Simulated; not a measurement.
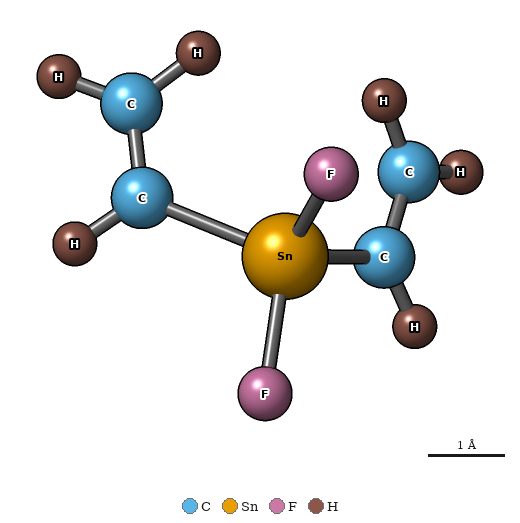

Figure 1. The input geometry (ball-and-stick view, seen at a tilt). Sticks mark near contacts. Bond lengths as drawn: C–C 1.33 to 1.36 Å, C–H 1.06 to 1.11 Å, C–Sn 2.09 to 2.15 Å and F–Sn 1.88 to 1.95 Å.

## C4H6F2Sn: geometry relaxation (part 1 of 3)

System: C4H6F2Sn, SMILES C=[CH][Sn]([F])([F])[CH]=C.
Method: RKS PBE-D4/def2-SVP.

The geometry: force-field start. Figures and captions count atoms from 1; the log counts them from 0 in places.

### The input
```yaml
crystal:
  periodic: [false, false, false]
  atoms:
    - {symbol: C, position_ang: [1.405000, 0.188300, 1.723000]}
    - {symbol: C, position_ang: [1.468900, 0.849400, 0.537200]}
    - {symbol: Sn, position_ang: [-0.244800, 1.094300, -0.743400]}
    - {symbol: F, position_ang: [-1.527700, 2.079200, 0.210200]}
    - {symbol: F, position_ang: [0.316200, 2.074700, -2.334200]}
    - {symbol: C, position_ang: [-0.946700, -0.797900, -1.303800]}
    - {symbol: C, position_ang: [-1.376900, -1.665500, -0.385100]}
    - {symbol: H, position_ang: [2.262100, 0.132100, 2.346000]}
    - {symbol: H, position_ang: [0.401900, -0.138400, 2.079800]}
    - {symbol: H, position_ang: [2.436800, 1.242700, 0.244300]}
    - {symbol: H, position_ang: [-0.957600, -1.087500, -2.331300]}
    - {symbol: H, position_ang: [-1.758100, -2.632400, -0.674600]}
    - {symbol: H, position_ang: [-1.458700, -1.373800, 0.646500]}
basis:
  gaussian: {orbitals: def2-SVP}
hamiltonian: {xc: pbe, dispersion: d4}
relax: {f_tol: 0.03, max_steps: 200}
```

Launch command:
```bash
dft run in.yaml --threads 4 --pin off --events-out ev --progress --plain --max-ram 11315MiB
```

### What the program printed
```
Functional definition: PBE
  name "PBE"
  cite "Perdew, Burke & Ernzerhof, Phys. Rev. Lett. 77, 3865 (1996) doi:10.1103/PhysRevLett.77.3865"
  parent pbe
  parameter kappa = 0.804
  parameter beta = 0.06672455060314922
  exchange = pbe_x(kappa = kappa, mu = beta*pi^2/3)
  correlation = pbe_c(beta = beta)
1567 factors; their error is unknown
mean field evaluation 1: about -15475.8247 eV, gradient 8.2e1 eV
mean field evaluation 2: about -15446.6656 eV, gradient 1.4e2 eV
mean field evaluation 4: about -15491.4617 eV, gradient 1.5e1 eV
mean field evaluation 8: about -15491.9687 eV, gradient 2.5e-1 eV
mean field evaluation 16: about -15491.9021 eV, gradient 4.3e-3 eV
mean field -15491.90213930 eV, -569.3169028307 hartree, gradient 6.7e-5 eV, S^2 0.000000; 0 other end points of the search recorded, 0 dependent functions left out
the calculation of the forces begins
reference -15491.90218465 eV, -569.3169044976 hartree; 35, 35 occupied and 105, 105 virtual orbitals, 1567 factors
relax step   1: F+E_penalty+E_count = -15492.21615140 eV  Δ(F+E_penalty+E_count) = +0.000e0 eV  max|allowed force component| = 2.297e0 eV/Å  Δτ_max = 0.0000 Å  (32 SCF iters, accepted)
these checks for a lower state are left out or cut short: starts, cluster_reference, orbital_swaps, neighbouring_geometries, increment
1567 factors; their error is unknown
mean field -15492.00081034 eV, -569.3205289248 hartree, gradient 2.3e-5 eV, S^2 0.000000; 0 other end points of the search recorded, 0 dependent functions left out
[... from here on the field's lines of each further geometry are left out, up to the last ...]
relax step   2: F+E_penalty+E_count = -15492.30780774 eV  Δ(F+E_penalty+E_count) = -9.166e-2 eV  max|allowed force component| = 1.511e0 eV/Å  Δτ_max = 0.1948 Å  (38 SCF iters, accepted)
relax step   3: F+E_penalty+E_count = -15492.52547780 eV  Δ(F+E_penalty+E_count) = -2.177e-1 eV  max|allowed force component| = 3.080e-1 eV/Å  Δτ_max = 0.2000 Å  (31 SCF iters, accepted)
relax step   4: F+E_penalty+E_count = -15492.56862270 eV  Δ(F+E_penalty+E_count) = -4.314e-2 eV  max|allowed force component| = 1.550e-1 eV/Å  Δτ_max = 0.1095 Å  (31 SCF iters, accepted)
relax step   5: F+E_penalty+E_count = -15492.58005440 eV  Δ(F+E_penalty+E_count) = -1.143e-2 eV  max|allowed force component| = 1.726e-1 eV/Å  Δτ_max = 0.1275 Å  (30 SCF iters, accepted)
relax step   6: F+E_penalty+E_count = -15492.58583770 eV  Δ(F+E_penalty+E_count) = -5.783e-3 eV  max|allowed force component| = 1.538e-1 eV/Å  Δτ_max = 0.0316 Å  (32 SCF iters, accepted)
relax step   7: F+E_penalty+E_count = -15492.59263295 eV  Δ(F+E_penalty+E_count) = -6.795e-3 eV  max|allowed force component| = 5.727e-2 eV/Å  Δτ_max = 0.0969 Å  (30 SCF iters, accepted)
relax step   8: F+E_penalty+E_count = -15492.59605840 eV  Δ(F+E_penalty+E_count) = -3.425e-3 eV  max|allowed force component| = 3.735e-2 eV/Å  Δτ_max = 0.0942 Å  (31 SCF iters, accepted)
relax step   9: F+E_penalty+E_count = -15492.59408725 eV  Δ(F+E_penalty+E_count) = +1.971e-3 eV  max|allowed force component| = 3.214e-1 eV/Å  Δτ_max = 0.1979 Å  (31 SCF iters, rejected (line search))
relax step  10: F+E_penalty+E_count = -15492.60005815 eV  Δ(F+E_penalty+E_count) = -4.000e-3 eV  max|allowed force component| = 2.629e-2 eV/Å  Δτ_max = 0.0989 Å  (31 SCF iters, accepted)
relax step  11: F+E_penalty+E_count = -15492.60310908 eV  Δ(F+E_penalty+E_count) = -3.051e-3 eV  max|allowed force component| = 8.664e-2 eV/Å  Δτ_max = 0.0987 Å  (31 SCF iters, accepted)
relax step  12: F+E_penalty+E_count = -15492.60386337 eV  Δ(F+E_penalty+E_count) = -7.543e-4 eV  max|allowed force component| = 2.279e-1 eV/Å  Δτ_max = 0.1467 Å  (30 SCF iters, accepted)
relax step  13: F+E_penalty+E_count = -15492.60253198 eV  Δ(F+E_penalty+E_count) = +1.331e-3 eV  max|allowed force component| = 3.868e-1 eV/Å  Δτ_max = 0.1581 Å  (30 SCF iters, rejected (line search))
relax step  14: F+E_penalty+E_count = -15492.61104894 eV  Δ(F+E_penalty+E_count) = -7.186e-3 eV  max|allowed force component| = 6.309e-2 eV/Å  Δτ_max = 0.0790 Å  (30 SCF iters, accepted)
relax step  15: F+E_penalty+E_count = -15492.61525260 eV  Δ(F+E_penalty+E_count) = -4.204e-3 eV  max|allowed force component| = 4.392e-2 eV/Å  Δτ_max = 0.1000 Å  (29 SCF iters, accepted)
relax step  16: F+E_penalty+E_count = -15492.62114581 eV  Δ(F+E_penalty+E_count) = -5.893e-3 eV  max|allowed force component| = 1.535e-1 eV/Å  Δτ_max = 0.1463 Å  (29 SCF iters, accepted)
relax step  17: F+E_penalty+E_count = -15492.62371137 eV  Δ(F+E_penalty+E_count) = -2.566e-3 eV  max|allowed force component| = 4.347e-1 eV/Å  Δτ_max = 0.1952 Å  (31 SCF iters, accepted)
relax step  18: F+E_penalty+E_count = -15492.63260940 eV  Δ(F+E_penalty+E_count) = -8.898e-3 eV  max|allowed force component| = 2.078e-1 eV/Å  Δτ_max = 0.0622 Å  (31 SCF iters, accepted)
relax step  19: F+E_penalty+E_count = -15492.64189135 eV  Δ(F+E_penalty+E_count) = -9.282e-3 eV  max|allowed force component| = 4.649e-2 eV/Å  Δτ_max = 0.1747 Å  (31 SCF iters, accepted)
relax step  20: F+E_penalty+E_count = -15492.52394249 eV  Δ(F+E_penalty+E_count) = +1.179e-1 eV  max|allowed force component| = 7.402e-1 eV/Å  Δτ_max = 0.1998 Å  (30 SCF iters, rejected (line search))
relax step  21: F+E_penalty+E_count = -15492.64713483 eV  Δ(F+E_penalty+E_count) = -5.243e-3 eV  max|allowed force component| = 4.463e-2 eV/Å  Δτ_max = 0.0998 Å  (31 SCF iters, accepted)
relax step  22: F+E_penalty+E_count = -15492.65105795 eV  Δ(F+E_penalty+E_count) = -3.923e-3 eV  max|allowed force component| = 7.496e-2 eV/Å  Δτ_max = 0.0975 Å  (30 SCF iters, accepted)
relax step  23: F+E_penalty+E_count = -15492.65230293 eV  Δ(F+E_penalty+E_count) = -1.245e-3 eV  max|allowed force component| = 2.602e-1 eV/Å  Δτ_max = 0.1464 Å  (30 SCF iters, accepted)
relax step  24: F+E_penalty+E_count = -15492.65506912 eV  Δ(F+E_penalty+E_count) = -2.766e-3 eV  max|allowed force component| = 2.450e-1 eV/Å  Δτ_max = 0.0257 Å  (31 SCF iters, accepted)
relax step  25: F+E_penalty+E_count = -15492.65558291 eV  Δ(F+E_penalty+E_count) = -5.138e-4 eV  max|allowed force component| = 1.449e-1 eV/Å  Δτ_max = 0.0280 Å  (32 SCF iters, accepted)
relax step  26: F+E_penalty+E_count = -15492.65519081 eV  Δ(F+E_penalty+E_count) = +3.921e-4 eV  max|allowed force component| = 1.011e-1 eV/Å  Δτ_max = 0.0383 Å  (31 SCF iters, rejected (line search))
relax step  27: F+E_penalty+E_count = -15492.65666258 eV  Δ(F+E_penalty+E_count) = -1.080e-3 eV  max|allowed force component| = 4.900e-2 eV/Å  Δτ_max = 0.0186 Å  (32 SCF iters, accepted)
relax step  28: F+E_penalty+E_count = -15492.65783850 eV  Δ(F+E_penalty+E_count) = -1.176e-3 eV  max|allowed force component| = 4.638e-2 eV/Å  Δτ_max = 0.0668 Å  (31 SCF iters, accepted)
relax step  29: F+E_penalty+E_count = -15492.65837591 eV  Δ(F+E_penalty+E_count) = -5.374e-4 eV  max|allowed force component| = 7.522e-2 eV/Å  Δτ_max = 0.0781 Å  (31 SCF iters, accepted)
relax step  30: F+E_penalty+E_count = -15492.65889824 eV  Δ(F+E_penalty+E_count) = -5.223e-4 eV  max|allowed force component| = 4.213e-2 eV/Å  Δτ_max = 0.0183 Å  (32 SCF iters, accepted)
relax step  31: F+E_penalty+E_count = -15492.65930281 eV  Δ(F+E_penalty+E_count) = -4.046e-4 eV  max|allowed force component| = 3.819e-2 eV/Å  Δτ_max = 0.0277 Å  (32 SCF iters, accepted)
relax step  32: F+E_penalty+E_count = -15492.65954402 eV  Δ(F+E_penalty+E_count) = -2.412e-4 eV  max|allowed force component| = 5.259e-2 eV/Å  Δτ_max = 0.0410 Å  (31 SCF iters, accepted)
the calculation of the forces begins
reference -15492.35107689 eV, -569.3334009831 hartree; 35, 35 occupied and 105, 105 virtual orbitals, 1567 factors
relax step  33: F+E_penalty+E_count = -15492.65963213 eV  Δ(F+E_penalty+E_count) = -8.811e-5 eV  max|allowed force component| = 2.785e-2 eV/Å  Δτ_max = 0.0260 Å  (32 SCF iters, accepted)
1567 factors; their error is unknown
mean field evaluation 256: about -15492.4246 eV, gradient 1.8e-1 eV
```

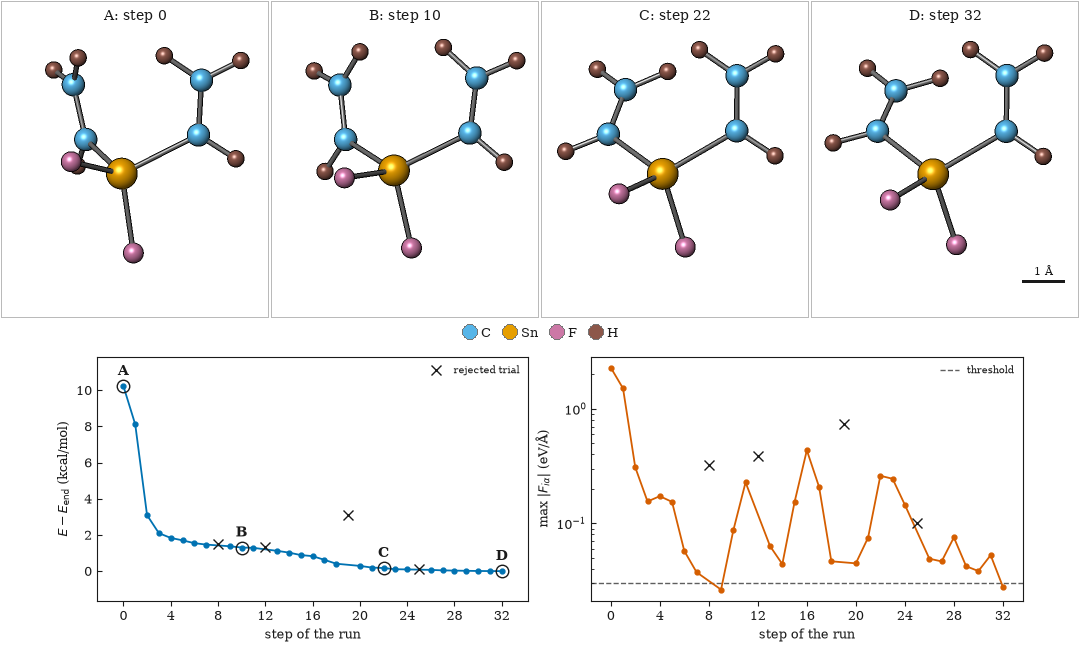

Figure 2. Frames of the relaxation (ball-and-stick view, seen at a tilt) above the curves, on which the letters mark them (the first geometry is step 0 here and step 1 in the log).

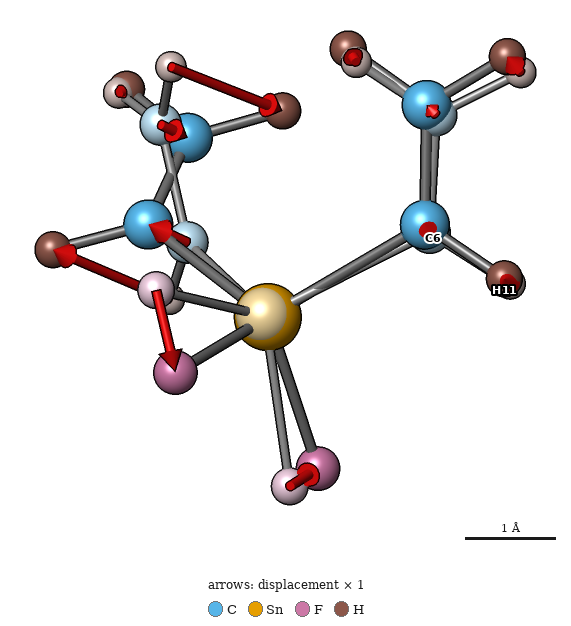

Figure 3. Start (faint) and end (solid) with the displacements as red arrows, at true length (ball-and-stick view, seen at a tilt). The two geometries are laid on each other by the best rigid fit. The energy falls by 10.2 kcal/mol in 32 geometry steps. The largest force component goes from 2.3 to 0.028 eV/Å. The line search rejected the trial steps at points 8, 12, 19, 25 (counted from 0) and went back. H10 moves most after the best rigid fit: 1.90 Å. By element the largest moves are H 1.90 Å, F 0.95 Å, C 0.61 Å, Sn 0.11 Å. Distances before and after: Sn3–F4 1.878 → 1.960 Å, Sn3–C6 2.095 → 2.140 Å, C1–H8 1.061 → 1.105 Å, C6–H11 1.068 → 1.104 Å. Among the angles that change: C2–Sn3–C6 108.8° → 117.7°, F4–Sn3–F5 110.3° → 101.5°, H8–C1–H9 121.6° → 115.9°. (Atoms are counted from 1 in the order of the input.)

```
mean field -15492.35103132 eV, -569.3333993085 hartree, gradient 2.4e-5 eV, S^2 0.000000; 1 other end points of the search recorded, 0 dependent functions left out
the calculation of the forces begins
reference -15492.35107689 eV, -569.3334009831 hartree; 35, 35 occupied and 105, 105 virtual orbitals, 1567 factors
Total energy: -15492.65967770 eV, -569.3447418535 hartree
Atom 0 at     1.673561     0.004973     1.456163 Å, force    -0.016808     0.027847     0.004488 eV/Å
Atom 1 at     1.128075     1.119389     0.935339 Å, force     0.008661    -0.011323     0.014062 eV/Å
Atom 2 at    -0.098473     1.032841    -0.815367 Å, force     0.000773     0.003877    -0.004093 eV/Å
Atom 3 at    -1.346218     2.542538    -0.746766 Å, force     0.005664    -0.007678    -0.000374 eV/Å
Atom 4 at     0.954711     1.467397    -2.409536 Å, force    -0.001883    -0.000082     0.001287 eV/Å
Atom 5 at    -1.150498    -0.789587    -1.202203 Å, force    -0.001828     0.003638     0.005212 eV/Å
Atom 6 at    -1.517299    -1.605000    -0.197192 Å, force    -0.004989     0.001643    -0.007960 eV/Å
Atom 7 at     2.303435     0.041723     2.363375 Å, force     0.004030    -0.003458    -0.006778 eV/Å
Atom 8 at     1.527834    -0.994534     1.009966 Å, force     0.000973     0.011661    -0.001265 eV/Å
Atom 9 at     1.287725     2.107826     1.400847 Å, force     0.000153    -0.023690    -0.008223 eV/Å
Atom 10 at    -1.374768    -1.038840    -2.253613 Å, force     0.000431    -0.000362     0.005152 eV/Å
Atom 11 at    -2.061633    -2.547387    -0.388452 Å, force     0.003232    -0.000754     0.002630 eV/Å
Atom 12 at    -1.306051    -1.376139     0.862039 Å, force     0.001593    -0.001319    -0.004137 eV/Å
Dipole moment:     0.072758    -0.747436     0.587411 e Å
```

### Trajectory as extended XYZ (Å, eV, eV/Å), 33 frames, from step=1 to step=33
```
13
Properties=species:S:1:pos:R:3:forces:R:3 step=1 energy=-15492.21615
C     1.4050    0.1883    1.7230   -2.0196   0.9246  -1.6629
C     1.4689    0.8494    0.5372   -0.2589  -0.3632   0.8233
Sn   -0.2448    1.0943   -0.7434    2.2975  -1.1307  -0.5758
F    -1.5277    2.0792    0.2102   -1.5558   1.2325   0.9389
F     0.3162    2.0747   -2.3342   -0.1126   0.2128  -0.0834
C    -0.9467   -0.7979   -1.3038   -0.3386   0.1010   0.3838
C    -1.3769   -1.6655   -0.3851   -0.1180   0.4662  -0.3054
H     2.2621    0.1321    2.3460    1.1408  -0.3880   1.0303
H     0.4019   -0.1384    2.0798    0.5405  -0.2263   0.2366
H     2.4368    1.2427    0.2443    0.5386   0.3147  -0.4268
H    -0.9576   -1.0875   -2.3313    0.1130  -0.2443  -1.3285
H    -1.7581   -2.6324   -0.6746   -0.1989  -0.8812  -0.0912
H    -1.4587   -1.3738    0.6465   -0.0281  -0.0182   1.0612
13
Properties=species:S:1:pos:R:3:forces:R:3 step=2 energy=-15492.30781
C     1.3889    0.3632    1.8073    0.0389  -1.5113  -0.6699
C     1.5025    0.9466    0.5901    0.1588  -0.1275   0.4920
Sn   -0.1739    1.0616   -0.7319    0.0319  -0.0448  -0.1829
F    -1.5430    2.1197    0.1611   -0.1948   0.1659   0.0885
F     0.3126    2.0961   -2.3228   -0.0017  -0.0257   0.0399
C    -1.0572   -0.7971   -1.3412    0.0241  -0.0135   0.1448
C    -1.5344   -1.6522   -0.4187    0.9589  -0.6203   0.2641
H     2.3197    0.0392    2.3546   -0.6460   0.5726   0.0210
H     0.4403   -0.1883    2.0867    0.6251   0.7881   0.2033
H     2.5004    1.2519    0.2272   -0.0937   0.2093  -0.0303
H    -0.9614   -1.1159   -2.3882   -0.0969   0.1057  -0.2268
H    -1.7193   -2.7247   -0.6777   -0.3693   0.4885   0.0586
H    -1.4549   -1.4351    0.6680   -0.4354   0.0130  -0.2022
```

Run time: the run behind this (13 atoms in its input) took 1.7 min of wall time on 4 threads of AMD EPYC 7R43. The host was shared, and the program was a development build.
